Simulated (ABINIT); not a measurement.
# A GW chain in ABINIT: TlCl (Pm-3m), part 3 of 3

How does a plane-wave GW calculation on TlCl (Pm-3m) run from the first input to the gap?

ABINIT 10.8.3; PBE and many-body steps on it, plane waves. Known limits of the many-body steps: not at the basis limit; screening head approximate; coarse k mesh.

So far. Step 4 (Empty states on the mesh, 4×4×4 mesh, 140 bands): On this mesh the gap is 1.599 eV. Step 5 (Screening, 4×4×4 mesh, 128 bands, screening to 119.7 eV): Local fields lower ε∞ by 15 %. On a Γ-centred mesh this coarse the value itself is usually too large, while a short band sum pulls it down.

The database entry behind the starting cell differs from later determinations by our own check (0.1 to 0.3 % short, probably kX units), so it need not match the best structure at ambient conditions.

## (6) Self-energy, 4×4×4 mesh, 128 bands, screening to 119.7 eV

The self-energy is evaluated for the states that the input lists, and the levels follow from it, in one-shot runs by the linearised quasiparticle equation.

This step: G0W0 on PBE with spin-orbit coupling, plane waves, norm-conserving pseudopotentials.

run.abi

```
acell 3*1.0 Angstrom
rprim 
  3.834000000000 0.000000000000 0.000000000000
  0.000000000000 3.834000000000 0.000000000000
  0.000000000000 0.000000000000 3.834000000000
ntypat 2
znucl 81 17
natom 2
typat 1 2
xred 
  0.000000000000 0.000000000000 0.000000000000
  0.500000000000 0.500000000000 0.500000000000
pp_dirpath "pseudos"
pseudos "Tl.upf, Cl.upf"
ecut 34
nspinor 2
ngkpt 4 4 4
nshiftk 1
shiftk 0 0 0
kptopt 1
chksymbreak 0
istwfk *1
occopt 1
irdwfk 1
optdriver 4
nband 128
gwcalctyp 0
ecutsigx 34
symsigma 0
nkptgw 3
kptgw 
  0.5000000000 0.0000000000 0.0000000000
  0.5000000000 0.5000000000 0.5000000000
  0.0000000000 0.0000000000 0.0000000000
bdgw 
  25 32
  25 34
  25 34
ecuteps 4.4
irdscr 1
ppmodel 1
indata_prefix "in"
outdata_prefix "out"
tmpdata_prefix "tmp"
```

Run with:

```console
OMP_NUM_THREADS=1 mpirun -n 8 abinit run.abi > log
```

Numbers of over 12 decimals in the logs are rounded to 6 here.

What it wrote:

```text
.Version 10.8.3 of ABINIT. v10.8.2 released Aug 2026.

 Symmetries : space group Pm -3 m (#221); Bravais cP (primitive cubic)
[... echo of the input left out ...]
== DATASET  1 ==================================================================
-   mpi_nproc: 8, omp_nthreads: 1 (-1 if OMP is not activated)

--- !DatasetInfo
iteration_state: {dtset: 1, }
dimensions: {natom: 2, nkpt: 10, mband: 128, nsppol: 1, nspinor: 2, nspden: 1, mpw: 3695, }
cutoff_energies: {ecut:  34.0, pawecutdg:  -1.0, }
electrons: {nelect:   2.80000000E+01, charge:   0.00000000E+00, occopt:   1.00000000E+00, tsmear:   1.00000000E-02, }

 SIGMA: Calculation of the GW corrections

 Based on a program developped by R.W. Godby, V. Olevano, G. Onida, and L. Reining.
 Incorporated in ABINIT by V. Olevano, G.-M. Rignanese, and M. Torrent.
.Using double precision arithmetic ; gwpc =  8

[... cell and pseudopotentials left out ...]
--------------------------------------------------------------------------------

 ==== K-mesh for the wavefunctions ====
 Number of points in the irreducible wedge :    10
[... list of points left out ...]
 Together with 48 symmetry operations and time-reversal symmetry
 yields    64 points in the full Brillouin Zone.

 ==== Q-mesh for screening function ====
 Number of points in the irreducible wedge :    10
[... list of points left out ...]
 Together with 48 symmetry operations and time-reversal symmetry
 yields    64 points in the full Brillouin Zone.

 vcoul_init : cutoff-mode = AUXILIARY_FUNCTION
 q-points for optical limit:   1
     1)      0.000010    0.000020    0.000030
 setmesh: FFT mesh size selected  =    40x   40x   40
          total number of points  =        64000

 Number of electrons calculated from density =   28.0000; Expected =   28.0000
 average of density, n =  0.073622
 r_s =    1.4801
 omega_plasma =   26.1733 [eV]

 === KS Band Gaps ===
  >>>> For spin  1
   Minimum direct gap =   1.8986 [eV], located at k-point      :   0.5000  0.0000  0.0000
   Fundamental gap    =   1.5991 [eV], Top of valence bands at :   0.5000  0.0000  0.0000
                                       Bottom of conduction at :   0.5000  0.5000  0.5000
 SIGMA fundamental parameters:
 PLASMON POLE MODEL  1
 number of plane-waves for SigmaX                 3695
 number of plane-waves for SigmaC and W            171
 number of plane-waves for wavefunctions          3695
 number of bands                                   128
 number of independent spin polarizations            1
 number of spinorial components                      2
 number of k-points in IBZ                          10
 number of q-points in IBZ                          10
 number of symmetry operations                      48
 number of k-points in BZ                           64
 number of q-points in BZ                           64
 number of frequencies for dSigma/dE                 9
 frequency step for dSigma/dE [eV]                0.25
 number of omega for Sigma on real axis              0
 max omega for Sigma on real axis  [eV]           0.00
 zcut for avoiding poles [eV]                     0.10

 EPSILON^-1 parameters (SCR file):
 dimension of the eps^-1 matrix on file            171
 dimension of the eps^-1 matrix used               171
 number of plane-waves for wavefunctions          3695
 number of bands                                   128
 number of q-points in IBZ                          10
 number of frequencies                               2
 number of real frequencies                          1
 number of imag frequencies                          1

 matrix elements of self-energy operator (all in [eV])

 Perturbative Calculation

--- !SelfEnergy_ee
iteration_state: {dtset: 1, }
kpoint     : [   0.500,    0.000,    0.000, ]
spin       : 1
KS_gap     :    1.899
QP_gap     :    2.999
Delta_QP_KS:    1.101
data: !SigmaeeData |
     Band     E0 <VxcDFT>   SigX SigC(E0)      Z dSigC/dE  Sig(E)    E-E0       E
       25   3.071 -14.491 -18.741   3.270   0.779  -0.284 -15.254  -0.763   2.308
       26   3.071 -14.491 -18.741   3.270   0.779  -0.284 -15.254  -0.763   2.308
       27   4.134 -14.752 -17.499   1.985   0.798  -0.254 -15.360  -0.608   3.526
       28   4.134 -14.752 -17.499   1.985   0.798  -0.254 -15.360  -0.608   3.526
       29   6.032  -9.478  -5.985  -2.901   0.833  -0.200  -8.985   0.493   6.526
       30   6.032  -9.478  -5.985  -2.901   0.833  -0.200  -8.985   0.493   6.526
       31  10.054 -10.501  -5.845  -3.491   0.827  -0.209  -9.538   0.963  11.018
       32  10.054 -10.501  -5.845  -3.491   0.827  -0.209  -9.538   0.963  11.018

--- !SelfEnergy_ee
iteration_state: {dtset: 1, }
kpoint     : [   0.500,    0.500,    0.500, ]
spin       : 1
KS_gap     :    3.609
QP_gap     :    5.144
Delta_QP_KS:    1.535
data: !SigmaeeData |
     Band     E0 <VxcDFT>   SigX SigC(E0)      Z dSigC/dE  Sig(E)    E-E0       E
       25   2.124 -13.760 -18.291   3.396   0.778  -0.286 -14.643  -0.883   1.241
       26   2.124 -13.760 -18.263   3.375   0.778  -0.286 -14.637  -0.877   1.247
[...]
--- !SelfEnergy_ee
iteration_state: {dtset: 1, }
kpoint     : [   0.000,    0.000,    0.000, ]
spin       : 1
KS_gap     :    7.737
QP_gap     :    9.857
Delta_QP_KS:    2.121
data: !SigmaeeData |
     Band     E0 <VxcDFT>   SigX SigC(E0)      Z dSigC/dE  Sig(E)    E-E0       E
[...]
30  10.384 -12.102  -6.964  -3.553   0.815  -0.226 -10.810   1.293  11.677
       31  11.940  -8.957  -4.493  -3.890   0.827  -0.209  -8.482   0.475  12.414
       32  11.940  -8.957  -4.494  -3.889   0.827  -0.209  -8.482   0.475  12.415
       33  11.940  -8.957  -4.494  -3.889   0.827  -0.209  -8.482   0.474  12.414
       34  11.940  -8.957  -4.494  -3.889   0.827  -0.209  -8.482   0.475  12.415

== END DATASET(S) ==============================================================
================================================================================

 -outvars: echo values of variables after computation  --------
           etotal      0.0000000000E+00
            nband         128
             nkpt          10
          spgroup         221
 [... the other variables as echoed above ...]

 Calculation completed.
```

It took 100 s on 8 MPI ranks of Arm Neoverse V2, shared host; peak memory 2.3 GiB.

This step gave:

```
G0W0 gap on the points computed              : 2.860 eV
starting gap on the mesh                     : 1.599 eV
k of the valence top                         : 0.5, 0, 0
k of the conduction bottom                   : 0.5, 0.5, 0.5
Z at the valence top                         : 0.798
Z at the conduction bottom                   : 0.836
least direct G0W0 gap on the computed points : 3 eV
```

The gap on the mesh goes from 1.60 eV to 2.86 eV, a correction of +1.26 eV.

Limits: finite bands, cutoff and mesh; screening head approximate; coarse k mesh. v1 is the top filled band, c1 the lowest empty one. The levels before and after the correction (eV, zero at the valence-band top of each column):

|  | conduction bottom | valence top |
| --- | --- | --- |
| Kohn-Sham | 1.60 | 0.00 |
| G0W0 | 2.86 | 0.00 |

|  | level | energy (eV) |
| --- | --- | --- |
| Kohn-Sham | (0.5 0 0) v3 | -1.063 |
| Kohn-Sham | (0.5 0 0) v2-v1 | 0.000 |
| Kohn-Sham | (0.5 0 0) c1-c2 | 1.899 |
| Kohn-Sham | (0.5 0 0) c3 | 5.920 |
| Kohn-Sham | (0.5 0.5 0.5) v3-v2 | -2.010 |
| Kohn-Sham | (0.5 0.5 0.5) v1 | -2.010 |
| Kohn-Sham | (0.5 0.5 0.5) c1-c2 | 1.599 |
| Kohn-Sham | (0.5 0.5 0.5) c3 | 2.888 |
| G0W0 | (0.5 0 0) v3 | -1.218 |
| G0W0 | (0.5 0 0) v2-v1 | 0.000 |
| G0W0 | (0.5 0 0) c1-c2 | 3.000 |
| G0W0 | (0.5 0 0) c3 | 7.492 |
| G0W0 | (0.5 0.5 0.5) v3-v2 | -2.279 |
| G0W0 | (0.5 0.5 0.5) v1 | -2.284 |
| G0W0 | (0.5 0.5 0.5) c1-c2 | 2.860 |
| G0W0 | (0.5 0.5 0.5) c3 | 3.891 |

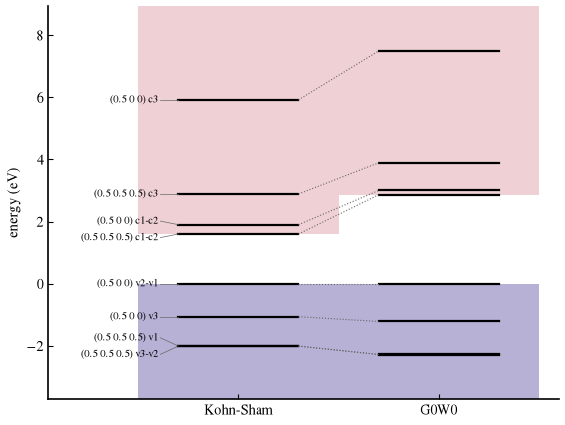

Levels before and after the correction. Shaded: valence and conduction bands.

## (7) Where the time went

Times are wall times on 8 MPI ranks of Arm Neoverse V2, shared host, good to a factor of about two.

| step | time | share | memory (GiB) |
| --- | --- | --- | --- |
| ground state | 27 s | 9 % | 0.64 |
| bands along the symmetry lines | 29 s | 10 % | 0.64 |
| empty states on the mesh | 84 s | 28 % | 0.71 |
| screening | 59 s | 20 % | 2.5 |
| self-energy | 100 s | 33 % | 2.3 |

## (8) Results

| Quantity | Value |
| --- | --- |
| PBE gap | 1.60 eV, indirect |
| G0W0 gap on the mesh | 2.86 eV |
| GW settings | 4×4×4 mesh, 128 bands, screening to 119.7 eV, Godby-Needs plasmon pole |
| known limits | not at the basis limit; screening head approximate; coarse k mesh |

G0W0 moves the gap on the mesh from 1.60 eV to 2.86 eV (+1.26 eV), with Z of 0.80 and 0.84 at the edges. Local fields lower the RPA ε∞ on this mesh from 7.27 to 6.19; a Γ-centred mesh this coarse tends to raise both, most where the direct gap is narrow, while a short band sum lowers them. Only 3 of the mesh's irreducible points were corrected, so a valley elsewhere could overtake. Bands and cutoff are finite, so the gap is not at the basis limit. The miss can reach some tenths of an eV and take either sign; the mesh is an error of its own. In the G0W0 run levels were corrected at 3 k points alone, so a gap called «on the mesh» is the least over those, and an edge elsewhere would be missed. The 4×4×4 mesh is coarse for this cell, which bears on the long-range parts of exchange and screening. The long-wavelength limit of the screening leaves out the non-local commutator, which shifts ε∞.

[Paths, hosts, dates, memory and timing lines, banners, echoed tables and standing remarks are left out of the program output.]

[Logs are printed without paths, hosts, clocks, repeated set-up lines and the standing remarks that a program may print on its own settings, such as how far it seeks lower states.]

[Runs of the session that timed out or met a known fault of the program may be left out.]

[Hosts, paths, dates, database ids (printed as entryN), source tags and the programs' standing remarks are cut or masked in the printed files.]

[G0W0 gaps are taken among the corrected bands and points alone; a level outside them can change the order at an edge.]

[Where the unnamed code stands beside ABINIT at settings called matched, ABINIT's density can come from a denser mesh and the files from another edition; pairs whose starting gaps differed by over 0.03 eV were left out, so agreement reads better than it is.]
